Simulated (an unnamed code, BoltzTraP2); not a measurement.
# Strain and the band edges of CaAlSiH

Aim: how do the band edges of CaAlSiH move and split under small strains? The cell was relaxed beforehand at this level; its volume lies 7.6 % under that of the starting entry.

Program: the unnamed code. Level of theory: DFT LDA, scalar-relativistic, plane waves, PAW. Results are calculated unless marked as measured.

## (1) Starting point

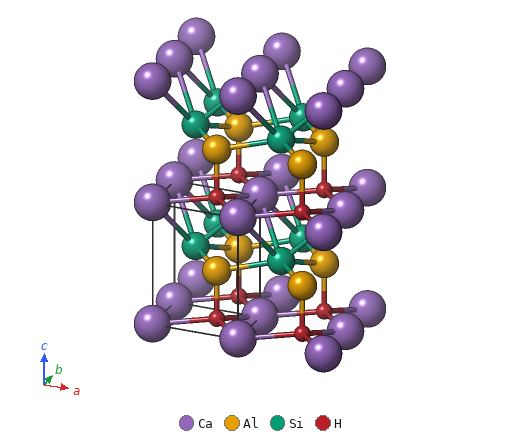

Start, viewed slightly off an axis; calcium purple, aluminium orange, silicon teal, hydrogen red. 2×2×2 cells are drawn. Bonds to atoms that aren't drawn are left out. Some periodic images of atoms are drawn too.

## (2) Tighter thresholds

The runs that follow take small differences, which need a base closer to rest than an ordinary relaxation gives.

Contents of input.yaml:

```yaml
crystal:
  lattice:
    - [4.0896651264, 0.0, 0.0]
    - [-2.0448325632, 3.5417538925, 0.0]
    - [0.0, 0.0, 4.4604125681]
  atoms:
    - { symbol: Ca, position: [0.0, 0.0, 1.007003658] }
    - { symbol: Al, position: [0.6666666667, 0.3333333333, 0.464074673] }
    - { symbol: Si, position: [0.3333333333, 0.6666666667, 0.565910763] }
    - { symbol: H, position: [0.6666666667, 0.3333333333, 0.069710906] }
kpoints:
  mp_grid: { grid: [12, 12, 8] }
hamiltonian:
  xc: lda
scf:
  occupations: { method: gaussian, width: 0.01 }
output:
  forces: true
  stress: true
  eigenvalues: true
relax:
  adjacent_minimum: "off"
  f_tol: 0.001
  max_steps: 60
  cell: { stress_tol: 0.01 }
```

Launch:

```bash
$ dft run input.yaml --threads 2 --pin off --max-ram 5120MiB --backend cpu --events-out ev --progress --plain --runs-dir out
```

Numbers of over 12 decimals in the logs are rounded to 6 here.

The log of the run:

```text
Engine: dft, aarch64-unknown-linux-gnu
Pseudopotentials: kind: paw
Pseudopotential: Ca, paw, valence charge 10, recommended cutoff 420 eV (normal), Ca.paw
Pseudopotential: Al, paw, valence charge 3, recommended cutoff 420 eV (normal), Al.paw
Pseudopotential: Si, paw, valence charge 4, recommended cutoff 420 eV (normal), Si.paw
[...]
cell:  # Å, volume = 64.5702 Å³
    - [4.089722, 0, -3.0747498057619785e-19]
    - [-2.044861, 3.541803, 0]
    - [-3.3534903845117036e-19, 0, 4.457735]
  atoms:
    - { symbol: Ca, position: [-3.237185110095778e-17, -1.8500958851871413e-17, 1.007063] }
    - { symbol: Al, position: [0.666667, 0.333333, 0.464156] }
    - { symbol: Si, position: [0.333333, 0.666667, 0.565909] }
    - { symbol: H, position: [0.666667, 0.333333, 0.069572] }
[key lines of the parts left out:]
SCF converged after 5 iterations
Free energy (F): -2911.576568 eV
Fermi energy:    7.673621 eV
P = ⅓ Tr σ = -0.0015 GPa (-0.015 kbar)
```

Elapsed: 24 s, on 2 threads of Arm Neoverse V2, shared host; peak memory 0.44 GiB; 48 s of CPU time.

Little changed from the start: no atom moved by 0.005 Å and no cell edge by 0.1 %.

Numbers from this step:

| Property | Result |
| --- | --- |
| free energy | -2911.5766 eV |
| pressure | -0.001457 GPa |
| energy per atom | -727.8941 eV |
| volume per atom | 16.14 Å³ |
| VBM k | 0, 0, -0.5 |
| CBM k | 0, 0.4167, 0.25 |
| gap on the ground-state mesh | 0.1262 eV |
| direct gap on the ground-state mesh | 0.9775 eV |

## (3) Effective masses

Central differences along 13 directions give the curvature at each extremum. Two step lengths are used, which the caption names.

Contents of input.yaml:

```yaml
crystal:
  lattice:
    - [4.0897216077, 0.0, 0.0]
    - [-2.0448608039, 3.5418028067, 0.0]
    - [0.0, 0.0, 4.4577350886]
  atoms:
    - { symbol: Ca, position: [0.0, 0.0, 1.0070628392] }
    - { symbol: Al, position: [0.6666666667, 0.3333333333, 0.4641562028] }
    - { symbol: Si, position: [0.3333333333, 0.6666666667, 0.5659085718] }
    - { symbol: H, position: [0.6666666667, 0.3333333333, 0.0695723862] }
kpoints:
  mp_grid: { grid: [12, 12, 8] }
hamiltonian:
  xc: lda
scf:
  occupations: { method: gaussian, width: 0.01 }
  n_extra_bands: 10
output:
  eigenvalues: true
  eigenstates:
    kpoints:
      - [0.0, 0.455024758, 0.202554042]
      - [0.005207195, 0.452421161, 0.202554042]
      - [0.0, 0.459534322, 0.202554042]
      - [0.0, 0.455024758, 0.208229807]
      - [0.003682043, 0.45637248, 0.202554042]
      - [0.003682043, 0.449994994, 0.202554042]
      - [0.003682043, 0.453183737, 0.206567414]
      - [0.003682043, 0.453183737, 0.198540671]
      [... 204 more points cut here ...]
checkpoint:
  read: start.run
  write: ck
  compress: false
  write_wavefunctions: false
  write_every: 100000
```

The log of the run:

```text
[...]
Crystal: 4 atoms, lattice volume = 64.570 Å³
Basis set: ecut = 420 eV, 1263 PW (Γ)
Bands: 19, of which v1, the nominal top of the filled ones, is band 9 counted from 1 (8 counted from 0)
Symmetry: 6 space group operations
[...]
k-points: 131 of 1152 (time reversal used)
[...]
--- Band table (eV; the first three rows and the last of 131) ---
  k-point 0: bands = [... 5 lower, 3.0152, 5.5948, 6.2532, 6.2532, 8.7850, 9.8840, 9.8840, 10.8751, ... 6 higher]
  k-point 1: bands = [... 5 lower, 2.5750, 5.9817, 6.3198, 6.3198, 8.9418, 9.4820, 9.4820, 11.0198, ... 6 higher]
  k-point 2: bands = [... 5 lower, 1.7367, 6.5002, 6.5002, 6.6888, 8.9824, 8.9824, 9.3572, 10.3755, ... 6 higher]
  k-point 130: bands = [... 5 lower, 1.1237, 2.5921, 3.7457, 5.3938, 8.8507, 11.1120, 11.5304, 11.7119, ... 6 higher]
[key lines of the parts left out:]
SCF converged after 3 iterations
Free energy (F): -2911.576568 eV
Fermi energy:    7.673622 eV
```

The job ended after 14 s (2 threads; peak memory 0.44 GiB; 28 s of CPU time).

This step gave:

```
gap                             : 0.0614 eV
least direct gap at the extrema : 0.9775 eV
```

Principal masses from central differences at 0.008 and 0.03 1/Å; none where several bands meet, where no mass tensor could be fitted or where the gap at the point is too small for a parabola. Band extrema:

```tsv
band	point	k1	k2	k3	valleys in the zone	degeneracy	E - E_VBM (eV)	direct gap there (eV)	m1 (m_e)	m2 (m_e)	m3 (m_e)	DOS mass of one valley (m_e)	conductivity mass (m_e)	non-parabolicity (1/eV)
conduction	(0,0.46,0.2)	0	0.455	0.2026	6	1	0.0614	1.536	0.122	0.438	0.527	0.305	0.243	-
conduction	M	0	-0.5	0	3	1	0.1731	1.347	0.231	0.525	4.47	0.816	0.465	-
conduction	K	0.3333	0.3333	0	2	1	0.3876	1.345	0.169	0.664	0.665	0.421	0.336	-
valence	A	0	0	-0.5	1	1	0	0.9775	0.18	0.18	0.359	0.227	0.216	-
```

The refined gap is 0.061 eV, 65 meV under the value on the ground-state mesh, which misses an extremum.

## (4) Strained cell: uniform, +0.5 %

Uniform scaling of the cell gives the volume potentials and the stiffness against it.

The cell differs from the one that the last finished run ended in (a 4.090 → 4.110 Å, b 4.090 → 4.110 Å, c 4.458 → 4.480 Å).

Contents of input.yaml:

```yaml
crystal:
  lattice:
    - [4.1101702158, 0.0, 0.0]
    - [-2.0550851079, 3.5595118207, 0.0]
    - [0.0, 0.0, 4.4800237641]
  atoms:
    - { symbol: Ca, position: [0.0, 0.0, 1.0070628392] }
    - { symbol: Al, position: [0.6666666667, 0.3333333333, 0.4641562028] }
    - { symbol: Si, position: [0.3333333333, 0.6666666667, 0.5659085718] }
    - { symbol: H, position: [0.6666666667, 0.3333333333, 0.0695723862] }
kpoints:
  mp_grid: { grid: [9, 9, 6] }
hamiltonian:
  xc: lda
scf:
  occupations: { method: gaussian, width: 0.01 }
  n_extra_bands: 7
output:
  forces: true
  stress: true
  eigenvalues: true
  eigenstates:
    kpoints:
      - [-0.455024758, 0.455024758, -0.202554042]
      - [0.0, -0.455024758, -0.202554042]
      - [-0.455024758, 0.0, 0.202554042]
      - [0.5, 0.5, 0.0]
      - [0.0, 0.5, 0.0]
      - [0.5, 0.0, 0.0]
      - [0.333333333, 0.333333333, 0.0]
      - [0.0, 0.0, 0.5]
  write_potential: true
  volumetric_format: npy
relax:
  adjacent_minimum: "off"
  f_tol: 0.002
  max_steps: 30
```

The log of the run:

```text
[...]
k-point 61: bands = [... 5 lower, 0.9974, 2.4945, 3.6311, 5.2736, 8.6823, 10.9140, 11.3421, 11.5060, ... 3 higher]
--- Relaxed structure (6 steps of the walk, 6 accepted, 0 SCFs on fresh bases) ---
  F+E_penalty+E_count = -2911.57327813 eV   max|allowed force component| = 4.427e-5 eV/Å
  atoms:
[...]
- { symbol: Al, position: [0.666667, 0.333333, 0.463986] }
    - { symbol: Si, position: [0.333333, 0.666667, 0.565279] }
    - { symbol: H, position: [0.666667, 0.333333, 0.071075] }
[key lines of the parts left out:]
SCF converged after 3 iterations
Free energy (F): -2911.573278 eV
Fermi energy:    7.493580 eV
P = ⅓ Tr σ = -1.0150 GPa (-10.150 kbar)
```

Wall time 16 s (2 threads); peak memory 0.38 GiB; 32 s of CPU time.

Step by step:

```tsv
step	energy less that of the first step (eV)	largest force component (eV/Å)
1	0.0000	0.0404
2	-0.0001	0.0238
3	-0.0002	0.0068
4	-0.0002	0.0025
5	-0.0002	0.0025
6	-0.0002	0.0000
```

Forces are held to the 6 operations that the run works with; a distortion that breaks them can't arise in this run.

The relaxed structure:

```xyz
4
Lattice="4.1102 0.0000 0.0000 -2.0551 3.5595 0.0000 0.0000 0.0000 4.4800" Properties=species:S:1:pos:R:3 pbc="T T T"
Ca    0.0000    0.0000    4.5085
Al    2.0551    1.1865    2.0787
Si    0.0000    2.3730    2.5325
H     2.0551    1.1865    0.3184
```

From the run's Fermi level; bands 1 to 9 are filled. Levels at the listed points:

```tsv
k1	k2	k3	band 7 (eV)	band 8 (eV)	band 9 (eV)	band 10 (eV)	band 11 (eV)	band 12 (eV)
-0.455	0.455	-0.2026	-3.972	-2.335	-1.478	0.0199	2.011	2.525
0	-0.455	-0.2026	-3.972	-2.335	-1.478	0.0199	2.011	2.525
-0.455	0	0.2026	-3.972	-2.335	-1.478	0.0199	2.011	2.525
0.5	0.5	0	-3.37	-2.274	-1.171	0.1342	1.818	2.3
0	0.5	0	-3.37	-2.274	-1.171	0.1342	1.818	2.3
0.5	0	0	-3.37	-2.274	-1.171	0.1342	1.818	2.3
0.3333	0.3333	0	-4.594	-2.624	-0.9671	0.3847	2.204	2.742
0	0	0.5	-0.8109	-0.8109	-0.0414	0.9517	0.9517	1.821
```

The pressure is -1.01 GPa.

## (5) Strained cell: uniform, -0.5 %

The same strain reversed: the difference of the two runs gives the linear term.

The cell differs from the one that the last finished run ended in (a 4.110 → 4.069 Å, b 4.110 → 4.069 Å, c 4.480 → 4.435 Å).

Edit input.yaml of step 4 so:

```diff
@@ -2,5 +2,5 @@
   lattice:
-    - [4.1101702158, 0.0, 0.0]
-    - [-2.0550851079, 3.5595118207, 0.0]
-    - [0.0, 0.0, 4.4800237641]
+    - [4.0692729997, 0.0, 0.0]
+    - [-2.0346364998, 3.5240937927, 0.0]
+    - [0.0, 0.0, 4.4354464132]
   atoms:
```

The log of the run:

```text
[...]
Crystal: 4 atoms, lattice volume = 63.607 Å³
Basis set: ecut = 420 eV, 1215 PW (Γ)
Bands: 16, of which v1, the nominal top of the filled ones, is band 9 counted from 1 (8 counted from 0)
Symmetry: 6 space group operations
[...]
k-points: 62 of 486 (time reversal used)
[...]
k-point 61: bands = [... 5 lower, 1.2531, 2.6921, 3.8626, 5.5167, 9.0228, 11.3136, 11.7215, 11.9219, ... 3 higher]
--- Relaxed structure (6 steps of the walk, 5 accepted, 0 SCFs on fresh bases) ---
  F+E_penalty+E_count = -2911.57323178 eV   max|allowed force component| = 2.379e-4 eV/Å
  atoms:
[...]
- { symbol: Al, position: [0.666667, 0.333333, 0.464393] }
    - { symbol: Si, position: [0.333333, 0.666667, 0.566433] }
    - { symbol: H, position: [0.666667, 0.333333, 0.068018] }
[key lines of the parts left out:]
SCF converged after 4 iterations
Free energy (F): -2911.573232 eV
Fermi energy:    7.815464 eV
P = ⅓ Tr σ = 1.0740 GPa (10.740 kbar)
```

Elapsed: 15 s, on 2 threads; peak memory 0.38 GiB; 30 s of CPU time.

The steps of the relaxation:

```tsv
step	energy less that of the first step (eV)	largest force component (eV/Å)
1	0.0000	0.0438
2	-0.0001	0.0298
3	-0.0002	0.0059
4	-0.0002	0.0027
5	-0.0002	0.0039
6	-0.0002	0.0002
```

Relaxation step 5 was tried and not accepted.

Forces are held to the 6 operations that the run works with; a distortion that breaks them can't arise in this run.

Final coordinates:

```
Ca Al Si H
1.0
     4.06927    0.00000    0.00000
    -2.03464    3.52409    0.00000
     0.00000    0.00000    4.43545
Ca Al Si H
1 1 1 1
Direct
  0.00000 0.00000 0.00786
  0.66667 0.33333 0.46439
  0.33333 0.66667 0.56643
  0.66667 0.33333 0.06802
```

From the run's Fermi level; bands 1 to 9 are filled. Levels at the listed points:

```tsv
k1	k2	k3	band 7 (eV)	band 8 (eV)	band 9 (eV)	band 10 (eV)	band 11 (eV)	band 12 (eV)
-0.455	0.455	-0.2026	-4.052	-2.393	-1.557	0.0193	2.025	2.53
0	-0.455	-0.2026	-4.052	-2.393	-1.557	0.0193	2.025	2.53
-0.455	0	0.2026	-4.052	-2.393	-1.557	0.0193	2.025	2.53
0.5	0.5	0	-3.433	-2.325	-1.262	0.1293	1.833	2.294
0	0.5	0	-3.433	-2.325	-1.262	0.1293	1.833	2.294
0.5	0	0	-3.433	-2.325	-1.262	0.1293	1.833	2.294
0.3333	0.3333	0	-4.713	-2.651	-1.032	0.3044	2.198	2.748
0	0	0.5	-0.8348	-0.8348	-0.0423	0.9192	0.9192	1.786
```

The pressure is 1.07 GPa.

## (6) Strained cell: along x, +0.5 %

A stretch along x gives the potentials and stresses for that axis.

The cell differs from the one that the last finished run ended in (a 4.069 → 4.110 Å, b 4.069 → 4.095 Å, c 4.435 → 4.458 Å).

Edit input.yaml of step 5 so:

```diff
@@ -2,5 +2,5 @@
   lattice:
-    - [4.0692729997, 0.0, 0.0]
-    - [-2.0346364998, 3.5240937927, 0.0]
-    - [0.0, 0.0, 4.4354464132]
+    - [4.1101702158, 0.0, 0.0]
+    - [-2.0550851079, 3.5418028067, 0.0]
+    - [0.0, 0.0, 4.4577350886]
   atoms:
```

The log of the run:

```text
[...]
Crystal: 4 atoms, lattice volume = 64.893 Å³
Basis set: ecut = 420 eV, 1271 PW (Γ)
Bands: 16, of which v1, the nominal top of the filled ones, is band 9 counted from 1 (8 counted from 0)
Symmetry: 2 space group operations
[...]
k-points: 140 of 486 (time reversal used)
[...]
--- Relaxed structure (5 steps of the walk, 4 accepted, 0 SCFs on fresh bases) ---
  F+E_penalty+E_count = -2911.57559620 eV   max|allowed force component| = 1.405e-4 eV/Å
  atoms:
    - { symbol: Ca, position: [0.000306122, 0.000612245, 1.007083] }
    - { symbol: Al, position: [0.666650, 0.333299, 0.464599] }
    - { symbol: Si, position: [0.332834, 0.665667, 0.565298] }
    - { symbol: H, position: [0.666877, 0.333755, 0.069720] }
[key lines of the parts left out:]
SCF converged after 4 iterations
Free energy (F): -2911.575596 eV
Fermi energy:    7.594008 eV
P = ⅓ Tr σ = -0.4218 GPa (-4.218 kbar)
```

Wall time 29 s (2 threads); peak memory 0.46 GiB.

No atom moved by 0.005 Å in the relaxation.

From the run's Fermi level; bands 1 to 9 are filled. Levels at the listed points:

```tsv
k1	k2	k3	band 7 (eV)	band 8 (eV)	band 9 (eV)	band 10 (eV)	band 11 (eV)	band 12 (eV)
-0.455	0.455	-0.2026	-3.986	-2.341	-1.495	0.0345	2.034	2.541
0	-0.455	-0.2026	-3.983	-2.386	-1.49	1.00e-4	2.037	2.522
-0.455	0	0.2026	-3.986	-2.341	-1.495	0.0345	2.034	2.541
0.5	0.5	0	-3.37	-2.277	-1.19	0.1482	1.835	2.316
0	0.5	0	-3.38	-2.324	-1.188	0.1336	1.832	2.297
0.5	0	0	-3.37	-2.277	-1.19	0.1482	1.835	2.316
0.3333	0.3333	0	-4.63	-2.611	-0.9719	0.3654	2.219	2.74
0	0	0.5	-0.838	-0.8054	-0.0297	0.9243	0.9488	1.793
```

## (7) Strained cell: along x, -0.5 %

The same strain reversed: the difference of the two runs gives the linear term.

The cell differs from the one that the last finished run ended in (a 4.110 → 4.069 Å, b 4.095 → 4.085 Å, γ 120.1 → 119.9°).

Edit input.yaml of step 6 so:

```diff
@@ -2,4 +2,4 @@
   lattice:
-    - [4.1101702158, 0.0, 0.0]
-    - [-2.0550851079, 3.5418028067, 0.0]
+    - [4.0692729997, 0.0, 0.0]
+    - [-2.0346364998, 3.5418028067, 0.0]
     - [0.0, 0.0, 4.4577350886]
```

The log of the run:

```text
[...]
Crystal: 4 atoms, lattice volume = 64.247 Å³
Basis set: ecut = 420 eV, 1263 PW (Γ)
Bands: 16, of which v1, the nominal top of the filled ones, is band 9 counted from 1 (8 counted from 0)
Symmetry: 2 space group operations
[...]
k-points: 140 of 486 (time reversal used)
[...]
--- Relaxed structure (5 steps of the walk, 4 accepted, 0 SCFs on fresh bases) ---
  F+E_penalty+E_count = -2911.57555550 eV   max|allowed force component| = 4.329e-4 eV/Å
  atoms:
    - { symbol: Ca, position: [-0.000328846, -0.000657692, 1.007150] }
    - { symbol: Al, position: [0.666667, 0.333334, 0.463815] }
    - { symbol: Si, position: [0.333830, 0.667659, 0.566347] }
    - { symbol: H, position: [0.666499, 0.332998, 0.069388] }
[key lines of the parts left out:]
SCF converged after 4 iterations
Free energy (F): -2911.575556 eV
Fermi energy:    7.699299 eV
P = ⅓ Tr σ = 0.4261 GPa (4.261 kbar)
```

Run time: 30 s. Hardware: 2 threads; peak memory 0.46 GiB; 60 s of CPU time.

Hardly anything moved in the relaxation; the energy changed by under 0.2 meV an atom.

From the run's Fermi level; bands 1 to 9 are filled. Levels at the listed points:

```tsv
k1	k2	k3	band 7 (eV)	band 8 (eV)	band 9 (eV)	band 10 (eV)	band 11 (eV)	band 12 (eV)
-0.455	0.455	-0.2026	-4.024	-2.374	-1.525	0.0181	2.015	2.527
0	-0.455	-0.2026	-4.027	-2.328	-1.531	0.0521	2.012	2.547
-0.455	0	0.2026	-4.024	-2.374	-1.525	0.0181	2.015	2.527
0.5	0.5	0	-3.42	-2.308	-1.23	0.1293	1.831	2.293
0	0.5	0	-3.41	-2.261	-1.232	0.1428	1.833	2.313
0.5	0	0	-3.42	-2.308	-1.23	0.1293	1.831	2.293
0.3333	0.3333	0	-4.663	-2.651	-1.014	0.3374	2.197	2.763
0	0	0.5	-0.828	-0.7938	-0.0408	0.9331	0.9612	1.79
```

## (8) Strained cell: along z, +0.5 %

A stretch along z gives the potentials and stresses for that axis.

The cell differs from the one that the last finished run ended in (a 4.069 → 4.090 Å, c 4.458 → 4.480 Å; other edges change by under 0.2 %).

Edit input.yaml of step 7 so:

```diff
@@ -2,5 +2,5 @@
   lattice:
-    - [4.0692729997, 0.0, 0.0]
-    - [-2.0346364998, 3.5418028067, 0.0]
-    - [0.0, 0.0, 4.4577350886]
+    - [4.0897216077, 0.0, 0.0]
+    - [-2.0448608039, 3.5418028067, 0.0]
+    - [0.0, 0.0, 4.4800237641]
   atoms:
```

The log of the run:

```text
[...]
Crystal: 4 atoms, lattice volume = 64.893 Å³
Basis set: ecut = 420 eV, 1275 PW (Γ)
Bands: 16, of which v1, the nominal top of the filled ones, is band 9 counted from 1 (8 counted from 0)
Symmetry: 6 space group operations
[...]
k-points: 62 of 486 (time reversal used)
[...]
k-point 61: bands = [... 5 lower, 1.0749, 2.5685, 3.7038, 5.3542, 8.7868, 11.0454, 11.4574, 11.6456, ... 3 higher]
--- Relaxed structure (5 steps of the walk, 5 accepted, 0 SCFs on fresh bases) ---
  F+E_penalty+E_count = -2911.57608653 eV   max|allowed force component| = 1.181e-3 eV/Å
  atoms:
[...]
- { symbol: Al, position: [0.666667, 0.333333, 0.463242] }
    - { symbol: Si, position: [0.333333, 0.666667, 0.566265] }
    - { symbol: H, position: [0.666667, 0.333333, 0.070791] }
[key lines of the parts left out:]
SCF converged after 2 iterations
Free energy (F): -2911.576087 eV
Fermi energy:    7.593466 eV
P = ⅓ Tr σ = -0.1966 GPa (-1.966 kbar)
```

It took 14 s on 2 threads; peak memory 0.38 GiB; 27 s of CPU time.

From the run's Fermi level; bands 1 to 9 are filled. Levels at the listed points:

```tsv
k1	k2	k3	band 7 (eV)	band 8 (eV)	band 9 (eV)	band 10 (eV)	band 11 (eV)	band 12 (eV)
-0.455	0.455	-0.2026	-4.007	-2.334	-1.506	0.0307	1.995	2.528
0	-0.455	-0.2026	-4.007	-2.334	-1.506	0.0307	1.995	2.528
-0.455	0	0.2026	-4.007	-2.334	-1.506	0.0307	1.995	2.528
0.5	0.5	0	-3.409	-2.27	-1.207	0.1295	1.821	2.296
0	0.5	0	-3.409	-2.27	-1.207	0.1295	1.821	2.296
0.5	0	0	-3.409	-2.27	-1.207	0.1295	1.821	2.296
0.3333	0.3333	0	-4.622	-2.66	-1.004	0.3616	2.186	2.77
0	0	0.5	-0.7963	-0.7963	-0.0483	0.9665	0.9665	1.824
```

[end of part 1 of 2]

[Launcher and loader lines and one remark on files are left out of these logs.]

[Logs are printed without paths, hosts, clocks, repeated set-up lines and the standing remarks that a program may print on its own settings, such as how far it seeks lower states.]

[Hosts, paths, dates, database ids (printed as entryN), source tags and the programs' standing remarks are cut or masked in the printed files.]
